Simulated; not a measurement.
# Optical response of a layer of WO2 (model structure)

Wanted: the polarisability per area and the absorbance of a WO2 (model structure) sheet. The structure is a model built here, which may or may not match a known phase.

Program: an electronic-structure code. Level of theory: DFT, PBE, plane-wave PAW, default files, scalar-relativistic, independent-particle optical response without local fields. Results are calculated unless marked as measured.

## Step 1: Starting point

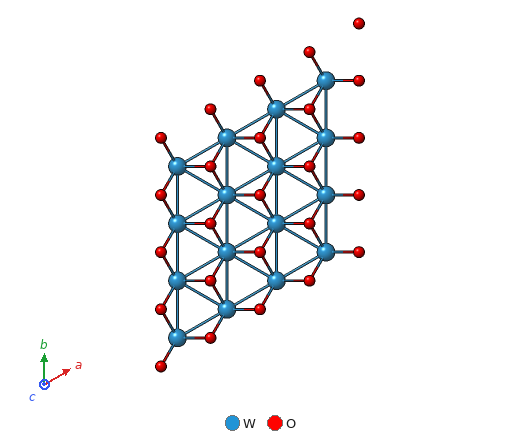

The cell as given, from above (tungsten blue, oxygen red). 4×4×1 cells are drawn. Bonds to atoms that aren't drawn are left out. Some periodic images of atoms are drawn too.

The cell holds 3 atoms: 1 W and 2 O. Its edges and angles: a = 2.562 Å, b = 2.562 Å, c = 28.879 Å, α = 90.0°, β = 90.0°, γ = 60.0°. All S replaced by O in a single layer of WS2. Vacuum lies along c. The height across the vacuum is the one that the program set for its solve, not the one typed.

## Step 2: Relaxation

The structure was built or cut out here, so it is relaxed before any spectrum is computed.

This step: DFT, PBE, plane-wave PAW, default files, scalar-relativistic, relaxation.

Contents of input.yaml:

```yaml
crystal:
  lattice:
    - [2.56205484, 0.0, 0.0]
    - [1.28102742, 2.21880458, 0.0]
    - [0.0, 0.0, 19.130357]
  atoms:
    - { symbol: W, position: [0.33333333, 0.33333333, 0.49920279] }
    - { symbol: O, position: [0.0, 0.0, 0.56637692] }
    - { symbol: O, position: [0.0, 0.0, 0.43362308] }
  periodic: [true, true, false]
kpoints:
  mp_grid: { grid: [12, 12, 1] }
scf:
  occupations: { method: fermi_dirac, width: 0.05 }
hamiltonian:
  xc: pbe
  pseudopotentials: { kind: paw }
output:
  forces: true
  stress: true
relax:
  f_tol: 0.02
  max_steps: 50
  cell: {}
```

Run with:

```bash
$ dft run input.yaml --threads 4 --pin off --max-ram 8192MiB --backend cpu --events-out ev --progress --plain --runs-dir out
```

Numbers of over 12 decimals in the logs are rounded to 6 here.

What it wrote:

```text
Warning: crystal.periodic: the lattice vector that does not repeat stood 0.000° off the slab's normal, 19.130 Å along it as the deck builds it. The run solves the slab on a vector along the normal, 28.879 Å long, with every atom where it was (on the deck's vector they left 16.59 Å outside them, and the widest stretch free of ions among them is 1.29 Å). A fractional position that the run reports is one of the run's ce [...]
crystal.periodic: the lattice vector that does not repeat stood 0.000° off the slab's normal, 19.130 Å along it as the deck builds it. The run solves the slab on a vector along the normal, 28.879 Å long, with every atom where it was (on the deck's vector they left 16.59 Å outside them, and the widest stretch free of ions among them is 1.29 Å). A fractional position that the run reports is one of the run's cell, which [...]
Engine: dft, x86_64-unknown-linux-gnu
Pseudopotentials: kind: paw
Pseudopotential: W, paw, valence charge 14, recommended cutoff 420 eV (normal), W.paw
Pseudopotential: O, paw, valence charge 6, recommended cutoff 420 eV (normal), O.paw
Functional definition: PBE
  parameter kappa = 0.804
  parameter beta = 0.066725
  exchange = pbe_x(kappa = kappa, mu = beta*pi^2/3)
  correlation = pbe_c(beta = beta)
Crystal: 3 atoms, lattice volume = 164.170 Å³
Basis set: ecut = 420 eV, 3283 PW (Γ), exchange–correlation on 36×36×400 points (8 copies of the dense FFT grid, shifted against one another)
Bands: 17, of which v1, the nominal top of the filled ones, is band 13 counted from 1 (12 counted from 0)
Symmetry: 6 space group operations
Space group: P3m1 (ITA 156), of the structure as read, at distance tolerance 5.5e-5 Å
k-points: 19 of 144 (time reversal used)
Non-local potential: W, projectors of the file, l = 0: 3, l = 1: 2, l = 2: 2, l = 3: 1
Non-local potential: O, projectors of the file, l = 0: 2, l = 1: 2, l = 2: 1
PAW form: soft (Blöchl's): semilocal exchange-correlation on the pseudo side does not see the compensation charge
PAW one-centre angular grid: W, 590 points (default); XC on 64 Gauss nodes
PAW one-centre angular grid: O, 110 points (default); XC on 64 Gauss nodes
Initial density: superposition of atomic densities (neutral atoms: chi_scale 0, normalization atom), corrected by the library's trained network
Initial wavefunctions: pseudopotential atomic-orbital guess
Functional: x = pbe(κ = 0.804, μ = 0.219515), c = pbe(β = 0.066725)
SCF iter   1: F=—  HF=-11518.667379 eV  |F-HF|=—  |Δ(HF+E_count)|=         —  Δρ=7.25e-3  dr2=8.45e-2  ethr=1.77e-3  ⟨swp⟩=15.8  Hψ=3498  notcnv=0
preconditioner: auto → Resta (q_TF=auto, 2.007 Å⁻¹)  ε∞=1.8  [insulator: Δε(μ)=2.881 eV  Ē_g=13.382 eV  σ=0.050 eV  W_gap=1.00  n_scr=18 (ndim 8)  ℏωp=12.3 eV  f_vac=0.808  D(μ)=0.00/eV (n_scr^D=0)  ε∞_Penn≈1.8  vacuum switching on, ρ_ref=1.3e-2 e/Å³]
SCF iter   2: F=—  HF=-11518.664845 eV  |F-HF|=—  |Δ(HF+E_count)|=   2.53e-3  Δρ=5.10e-3  dr2=4.42e-2  ethr=3.25e-4  ⟨swp⟩=4.7  Hψ=1017  notcnv=0
SCF iter   3: F=—  HF=-11518.657058 eV  |F-HF|=—  |Δ(HF+E_count)|=   7.79e-3  Δρ=1.89e-3  dr2=3.88e-3  ethr=1.70e-4  ⟨swp⟩=3.2  Hψ=660  notcnv=0
SCF iter   4: F=—  HF=-11518.659496 eV  |F-HF|=—  |Δ(HF+E_count)|=   2.44e-3  Δρ=1.62e-3  dr2=1.13e-2  ethr=1.49e-5  ⟨swp⟩=3.9  Hψ=938  notcnv=0
SCF iter   5: F=—  HF=-11518.658214 eV  |F-HF|=—  |Δ(HF+E_count)|=   1.28e-3  Δρ=3.37e-4  dr2=1.40e-4  ethr=1.49e-5  ⟨swp⟩=3.3  Hψ=589  notcnv=0
SCF iter   6: F=—  HF=-11518.658202 eV  |F-HF|=—  |Δ(HF+E_count)|=   1.20e-5  Δρ=1.03e-4  dr2=1.28e-5  ethr=5.38e-7  ⟨swp⟩=4.5  Hψ=901  notcnv=0
SCF iter   7: F=—  HF=-11518.658215 eV  |F-HF|=—  |Δ(HF+E_count)|=   1.33e-5  Δρ=4.20e-5  dr2=2.25e-6  ethr=4.92e-8  ⟨swp⟩=3.7  Hψ=691  notcnv=0
SCF iter   8: F=-11518.658215 eV  HF=-11518.658215 eV  |F-HF|=3.97e-8  |Δ(HF+E_count)|=   1.20e-7  Δρ=8.93e-6  dr2=6.86e-8  ethr=3.85e-10  ⟨swp⟩=8.7  Hψ=2473  notcnv=0
SCF 1 converged in 8 iterations: F = -11518.658215 eV  dr2 = 6.86e-8
  greatest PAW one-centre occupation: 0.999 electrons in one spin orbital (limit 2), on the W atom at site 0 (counted from 0), in its partial waves of l = 0
relax step   1: F+E_penalty+E_count = -11518.65821494 eV  Δ(F+E_penalty+E_count) = +0.000e0 eV  max|allowed force component| = 2.578e0 eV/Å  Δτ_max = 0.0000 Å  P = +57.323 N/m  Ω = 164.170 Å³  fix = [c, alpha, beta]  reactions: c +0.000 N/m  (8 SCF iters, dr2 threshold 1.00e-7 eV, accepted)
Crystal: 3 atoms, lattice volume = 180.678 Å³
Basis set: ecut = 420 eV, 3595 PW (Γ), exchange–correlation on 36×36×400 points (8 copies of the dense FFT grid, shifted against one another)
Initial density: handed on by an earlier stage of this run
Initial wavefunctions: those handed on with the density
iter 1 solved again at ethr=2.93e-4 eV; its pass at ethr=3.10e-3 eV (dr2=7.61e-2 eV) is discarded
SCF iter   1: F=—  HF=-11520.052120 eV  |F-HF|=—  |Δ(HF+E_count)|=         —  Δρ=6.39e-3  dr2=7.68e-2  ethr=2.93e-4  ⟨swp⟩=3.1  Hψ=3423  notcnv=0
preconditioner: auto → Resta (q_TF=auto, 1.975 Å⁻¹)  ε∞=1.9  [insulator: Δε(μ)=2.486 eV  Ē_g=12.630 eV  σ=0.050 eV  W_gap=1.00  n_scr=18 (ndim 8)  ℏωp=11.7 eV  f_vac=0.813  D(μ)=0.00/eV (n_scr^D=0)  ε∞_Penn≈1.9  vacuum switching on, ρ_ref=1.2e-2 e/Å³]
SCF iter   2: F=—  HF=-11520.028341 eV  |F-HF|=—  |Δ(HF+E_count)|=   2.38e-2  Δρ=1.82e-3  dr2=8.50e-3  ethr=2.93e-4  ⟨swp⟩=3.4  Hψ=707  notcnv=0
SCF iter   3: F=—  HF=-11520.028663 eV  |F-HF|=—  |Δ(HF+E_count)|=   3.22e-4  Δρ=1.79e-3  dr2=8.78e-3  ethr=3.27e-5  ⟨swp⟩=3.8  Hψ=918  notcnv=0
SCF iter   4: F=—  HF=-11520.027377 eV  |F-HF|=—  |Δ(HF+E_count)|=   1.29e-3  Δρ=6.82e-4  dr2=7.64e-4  ethr=3.27e-5  ⟨swp⟩=3.2  Hψ=586  notcnv=0
SCF iter   5: F=—  HF=-11520.027463 eV  |F-HF|=—  |Δ(HF+E_count)|=   8.59e-5  Δρ=5.09e-4  dr2=6.49e-4  ethr=2.94e-6  ⟨swp⟩=3.9  Hψ=740  notcnv=0
SCF iter   6: F=—  HF=-11520.027399 eV  |F-HF|=—  |Δ(HF+E_count)|=   6.33e-5  Δρ=9.99e-5  dr2=1.87e-5  ethr=2.49e-6  ⟨swp⟩=2.3  Hψ=429  notcnv=0
SCF iter   7: F=—  HF=-11520.027417 eV  |F-HF|=—  |Δ(HF+E_count)|=   1.72e-5  Δρ=3.57e-5  dr2=1.55e-6  ethr=7.21e-8  ⟨swp⟩=4.1  Hψ=810  notcnv=0
SCF iter   8: F=—  HF=-11520.027417 eV  |F-HF|=—  |Δ(HF+E_count)|=   3.28e-7  Δρ=3.50e-5  dr2=1.68e-6  ethr=1.15e-9  ⟨swp⟩=10.6  Hψ=2082  notcnv=0
SCF iter   9: F=—  HF=-11520.027417 eV  |F-HF|=—  |Δ(HF+E_count)|=   2.37e-7  Δρ=2.11e-5  dr2=6.39e-7  ethr=5.97e-9  ⟨swp⟩=1.5  Hψ=339  notcnv=0
SCF iter  10: F=-11520.027417 eV  HF=-11520.027417 eV  |F-HF|=2.19e-8  |Δ(HF+E_count)|=   9.58e-8  Δρ=4.03e-6  dr2=2.58e-8  ethr=1.15e-9  ⟨swp⟩=8.7  Hψ=1666  notcnv=0
SCF 2 converged in 10 iterations: F = -11520.027417 eV  dr2 = 2.58e-8
[...]
preconditioner: auto → none  [insulator: Δε(μ)=1.785 eV  Ē_g=12.054 eV  σ=0.050 eV  W_gap=1.00  n_scr=16 (ndim 8)  ℏωp=11.3 eV  f_vac=0.813  D(μ)=0.00/eV (n_scr^D=0)  ε∞_Penn≈1.9]
SCF iter   2: F=—  HF=-11520.395424 eV  |F-HF|=—  |Δ(HF+E_count)|=   5.28e-3  Δρ=1.48e-3  dr2=2.17e-3  ethr=7.93e-5  ⟨swp⟩=3.0  Hψ=707  notcnv=0
SCF iter   3: F=—  HF=-11520.395924 eV  |F-HF|=—  |Δ(HF+E_count)|=   5.01e-4  Δρ=1.05e-3  dr2=2.38e-3  ethr=8.33e-6  ⟨swp⟩=3.8  Hψ=812  notcnv=0
SCF iter   4: F=—  HF=-11520.395612 eV  |F-HF|=—  |Δ(HF+E_count)|=   3.12e-4  Δρ=4.98e-4  dr2=2.51e-4  ethr=8.33e-6  ⟨swp⟩=3.0  Hψ=541  notcnv=0
SCF iter   5: F=—  HF=-11520.395672 eV  |F-HF|=—  |Δ(HF+E_count)|=   6.06e-5  Δρ=2.42e-4  dr2=2.79e-4  ethr=9.65e-7  ⟨swp⟩=3.9  Hψ=734  notcnv=0
SCF iter   6: F=—  HF=-11520.395642 eV  |F-HF|=—  |Δ(HF+E_count)|=   3.02e-5  Δρ=5.10e-5  dr2=1.81e-6  ethr=9.65e-7  ⟨swp⟩=2.2  Hψ=385  notcnv=0
SCF iter   7: F=—  HF=-11520.395646 eV  |F-HF|=—  |Δ(HF+E_count)|=   3.39e-6  Δρ=2.21e-5  dr2=1.00e-6  ethr=1.15e-9  ⟨swp⟩=11.1  Hψ=2258  notcnv=0
SCF iter   8: F=-11520.395646 eV  HF=-11520.395646 eV  |F-HF|=2.95e-8  |Δ(HF+E_count)|=   9.58e-9  Δρ=6.76e-6  dr2=5.38e-8  ethr=1.15e-9  ⟨swp⟩=6.8  Hψ=1802  notcnv=0
SCF 3 converged in 8 iterations: F = -11520.395646 eV  dr2 = 5.38e-8
relax step   3: F+E_penalty+E_count = -11520.39564552 eV  Δ(F+E_penalty+E_count) = -3.682e-1 eV  max|allowed force component| = 2.018e-1 eV/Å  Δτ_max = 0.0215 Å  P = +4.891 N/m  Ω = 194.122 Å³  energy of the carried Pulay correction = -2.637e-2 eV  fix = [c, alpha, beta]  reactions: c +0.000 N/m  (8 SCF iters, dr2 threshold 3.00e-7 eV, accepted)
[...]
relax step   4: F+E_penalty+E_count = -11520.41371846 eV  Δ(F+E_penalty+E_count) = -1.807e-2 eV  max|allowed force component| = 5.746e-2 eV/Å  Δτ_max = 0.0033 Å  P = +0.612 N/m  Ω = 197.827 Å³  energy of the carried Pulay correction = -2.934e-2 eV  fix = [c, alpha, beta]  reactions: c +0.000 N/m  (7 SCF iters, dr2 threshold 3.00e-7 eV, accepted)
[...]
relax step   5: F+E_penalty+E_count = -11520.41371231 eV  Δ(F+E_penalty+E_count) = +6.149e-6 eV  max|allowed force component| = 1.114e-2 eV/Å  Δτ_max = 0.0006 Å  P = +0.026 N/m  Ω = 198.307 Å³  energy of the carried Pulay correction = -2.971e-2 eV  fix = [c, alpha, beta]  reactions: c +0.000 N/m  (6 SCF iters, dr2 threshold 3.00e-7 eV, accepted)
[...]
relax step   6: F+E_penalty+E_count = -11520.51380708 eV  Δ(F+E_penalty+E_count) = -1.001e-1 eV  max|allowed force component| = 2.772e-2 eV/Å  Δτ_max = 0.0000 Å  P = +2.381 N/m  Ω = 198.307 Å³  fix = [c, alpha, beta]  reactions: c +0.000 N/m  stress off target by 2.38e0 N/m on what of the cell is left free  SCF on the basis re-selected at this cell (its energy is not comparable with the rows above)  (11 SCF iters)
[...]
relax step   7: F+E_penalty+E_count = -11520.51832897 eV  Δ(F+E_penalty+E_count) = -4.522e-3 eV  max|allowed force component| = 2.519e-3 eV/Å  Δτ_max = 0.0034 Å  P = +0.292 N/m  Ω = 200.552 Å³  energy of the carried Pulay correction = -1.836e-3 eV  fix = [c, alpha, beta]  reactions: c +0.000 N/m  (7 SCF iters, dr2 threshold 3.00e-7 eV, accepted)
[...]
relax step   8: F+E_penalty+E_count = -11520.51815442 eV  Δ(F+E_penalty+E_count) = +1.745e-4 eV  max|allowed force component| = 3.313e-3 eV/Å  Δτ_max = 0.0008 Å  P = +0.014 N/m  Ω = 200.880 Å³  energy of the carried Pulay correction = -2.118e-3 eV  fix = [c, alpha, beta]  reactions: c +0.000 N/m  (5 SCF iters, dr2 threshold 1.36e-7 eV, accepted)
iter 1 solved again at ethr=1.08e-7 eV; its pass at ethr=3.10e-3 eV (dr2=2.81e-5 eV) is discarded
SCF iter   1: F=—  HF=-11520.519827 eV  |F-HF|=—  |Δ(HF+E_count)|=         —  Δρ=7.71e-5  dr2=1.25e-6  ethr=1.08e-7  ⟨swp⟩=7.5  Hψ=5017  notcnv=0
SCF iter   2: F=—  HF=-11520.520143 eV  |F-HF|=—  |Δ(HF+E_count)|=   3.15e-4  Δρ=3.91e-5  dr2=9.86e-7  ethr=4.79e-9  ⟨swp⟩=3.7  Hψ=769  notcnv=0
SCF iter   3: F=—  HF=-11520.520245 eV  |F-HF|=—  |Δ(HF+E_count)|=   1.03e-4  Δρ=2.66e-5  dr2=7.58e-7  ethr=3.79e-9  ⟨swp⟩=2.9  Hψ=574  notcnv=0
SCF iter   4: F=—  HF=-11520.520329 eV  |F-HF|=—  |Δ(HF+E_count)|=   8.42e-5  Δρ=9.23e-6  dr2=3.46e-7  ethr=2.92e-9  ⟨swp⟩=3.7  Hψ=656  notcnv=0
SCF iter   5: F=—  HF=-11520.520336 eV  |F-HF|=—  |Δ(HF+E_count)|=   6.73e-6  Δρ=3.87e-6  dr2=6.51e-9  ethr=1.33e-9  ⟨swp⟩=2.6  Hψ=445  notcnv=0
SCF iter   6: F=—  HF=-11520.520343 eV  |F-HF|=—  |Δ(HF+E_count)|=   6.77e-6  Δρ=1.25e-6  dr2=2.31e-9  ethr=2.50e-11  ⟨swp⟩=4.6  Hψ=872  notcnv=0
SCF iter   7: F=—  HF=-11520.520343 eV  |F-HF|=—  |Δ(HF+E_count)|=   4.22e-7  Δρ=4.36e-7  dr2=1.09e-10  ethr=8.89e-12  ⟨swp⟩=3.7  Hψ=574  notcnv=0
SCF iter   8: F=—  HF=-11520.520344 eV  |F-HF|=—  |Δ(HF+E_count)|=   1.97e-7  Δρ=1.10e-7  dr2=5.24e-11  ethr=1.00e-12  ⟨swp⟩=4.0  Hψ=762  notcnv=0
SCF iter   9: F=-11520.520344 eV  HF=-11520.520344 eV  |F-HF|=1.29e-10  |Δ(HF+E_count)|=   6.32e-9  Δρ=4.44e-8  dr2=4.79e-12  ethr=1.00e-12  ⟨swp⟩=11.0  Hψ=2489  notcnv=0
SCF 9 converged in 9 iterations: F = -11520.520344 eV  dr2 = 4.79e-12
relax step   9: F+E_penalty+E_count = -11520.52034360 eV  Δ(F+E_penalty+E_count) = -2.189e-3 eV  max|allowed force component| = 3.853e-3 eV/Å  Δτ_max = 0.0000 Å  P = +0.033 N/m  Ω = 200.880 Å³  fix = [c, alpha, beta]  reactions: c +0.000 N/m  stress off target by 3.34e-2 N/m on what of the cell is left free  SCF on the basis re-selected at this cell (its energy is not comparable with the rows above)  (9 SCF iters)
basis re-selected at this cell: Δ(F+E_penalty+E_count) = -2.189e-3 eV, ΔP = +0.020 N/m vs the last step (what re-selecting the basis moved, of the pressure what is left beyond the Pulay correction that the steps carried, after the strain that the cell walked since its last selection, with what the two solves' SCF thresholds leave and, on support functions, any second-order correction that the steps lacked; it is no m [...]
SCF converged after 9 iterations
Free energy (F): -11520.520344 eV
Harris-Foulkes:  -11520.520344 eV  (|F-HF|=1.29e-10)
Internal energy: -11520.520344 eV  (E = F + TS)
E sigma→0 (E₀):  -11520.520344 eV
Entropy (-TS):   -0.000000 eV (-0.000 meV/atom)
Fermi energy:    -5.650865 eV
--- Per-component energies (eV) ---
  E_band       = -703.302111
  E_kinetic    = 800.108073
  E_local      = -55107.078559  (includes V_loc(G=0)·N_el)
  E_nonlocal   = 94.453138
  E_hartree    = 27065.493163
  E_xc         = -414.206013
  E_vxc        = -426.649969  (∫ρ·V_xc dr)
  E_paw        = -8877.490020  (= ΣΔE_a)
  E_vpaw       = -195.125931  (= ΣTr[D̂ρ^β])
  E_aug_tail   = 0.004753  (compensation charges beyond the density's cutoff)
  E_ewald      = 24918.195122
  E_smearing   = -0.000000  (= −TS)
  E_closure    = -0.000000  (closes the sum)
  Σ components = -11520.520344   (vs F -11520.520344, Δ=0.00e0)
--- Forces (eV/Å), atoms counted from 1 ---
  atom   1  W      0.00000000     0.00000000    -0.00002674
  atom   2  O     -0.00000000     0.00000000     0.00385259
  atom   3  O      0.00000000     0.00000000    -0.00382621
  max |Σ_I F_I| component: 3.55e-7 eV/Å
--- 2D stress c σ (N/m, compression-positive) ---
        0.033391      -0.000000      -0.000000
       -0.000000       0.033391       0.000000
       -0.000000       0.000000       0.000000
  P = ½ c Tr σ = 0.0334 N/m
--- Relaxed structure (7 steps of the walk, 7 accepted, 2 SCFs on fresh bases) ---
  F+E_penalty+E_count = -11520.52034360 eV   max|allowed force component| = 3.853e-3 eV/Å   (the final SCF, on the basis selected at the relaxed cell)
  cell:  # Å, volume = 200.8804 Å³
    - [2.834069, 0, 0]
    - [1.417035, 2.454376, 0]
    - [0, 0, 28.879257]
  atoms:
    - { symbol: W, position: [0.333333, 0.333333, 0.331037] }
    - { symbol: O, position: [1.2335811476632922e-17, 1.2335811476632917e-17, 0.373828] }
    - { symbol: O, position: [1.2335811476632922e-17, 1.2335811476632917e-17, 0.288245] }
```

Wall time 12 s (4 threads of Intel Xeon Platinum 8375C at 2.90GHz (Ice Lake), shared host); peak memory 0.52 GiB.

With the open boundary the program solves in a cell lengthened to 28.9 Å along the normal; volumes below are of that cell.

Relaxation path:

```
step  energy less that of the first step (eV)  largest force component (eV/Å)  volume (Å³)
   1                                   0.0000                          2.5777       164.17
   2                                  -1.3692                          0.6047       180.68
   3                                  -1.7374                          0.2018       194.12
   4                                  -1.7555                          0.0575       197.83
   5                                  -1.7555                          0.0111       198.31
  6*                                  -1.8556                          0.0277       198.31
   7                                  -1.8601                          0.0025       200.55
   8                                  -1.8599                          0.0033       200.88
  9*                                  -1.8621                          0.0039       200.88
```

Relaxation steps marked * repeat the geometry before them on a plane-wave basis chosen anew for their cell, so energy and pressure can jump there.

Forces are held to the 6 operations that the run works with; a distortion that breaks them can't arise in this run.

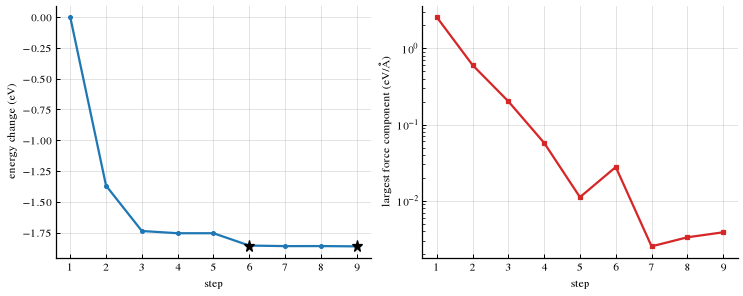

Energy and largest force along the relaxation. Stars mark steps on a basis chosen anew.

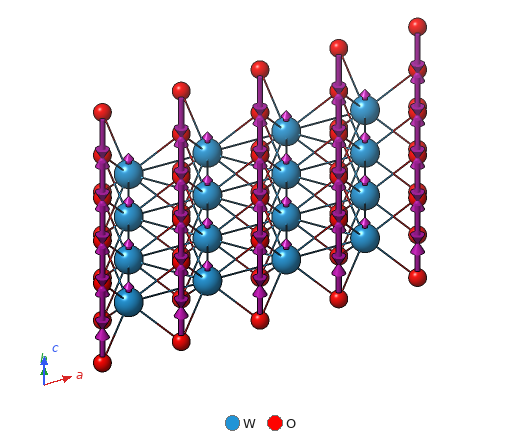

Displacements in the relaxation, exaggerated, measured against the changing cell; the longest in the cell stands for 0.04 Å. Bonds to atoms that aren't drawn are left out. 4×4×1 cells are drawn. Some periodic images of atoms are drawn too.

```
cell as run  before  after   change
      a (Å)   2.562  2.834  +10.6 %
      b (Å)   2.562  2.834  +10.6 %
```

The atoms that moved most (Å, along periodic axes as changes of fractional coordinates times the final cell, across vacuum about the mean position):

```csv
atom,dx,dy,dz,length
O2,0.000,0.000,-0.039,0.039
O3,0.000,0.000,0.029,0.029
W1,0.000,0.000,0.010,0.010
```

The relaxed structure:

```cif
data_structure
_symmetry_space_group_name_H-M 'P 1'
_symmetry_Int_Tables_number 1
_cell_length_a 2.8341
_cell_length_b 2.8341
_cell_length_c 28.8793
_cell_angle_alpha 90.000
_cell_angle_beta 90.000
_cell_angle_gamma 60.000
_cell_volume 200.88
loop_
_atom_site_label
_atom_site_type_symbol
_atom_site_fract_x
_atom_site_fract_y
_atom_site_fract_z
_atom_site_occupancy
W1 W 0.33333 0.33333 0.33104 1
O2 O 0.00000 0.00000 0.37383 1
O3 O 0.00000 0.00000 0.28825 1
```

The relaxation ends with a largest force component of 0.0039 eV/Å.

(Part 1 of 2 ends here.)

[Logs are printed without paths, hosts, clocks, repeated set-up lines and the standing remarks that a program may print on its own settings, such as how far it seeks lower states.]

[Hosts, paths, dates, database ids (printed as entryN), source tags and the programs' standing remarks are cut or masked in the printed files.]
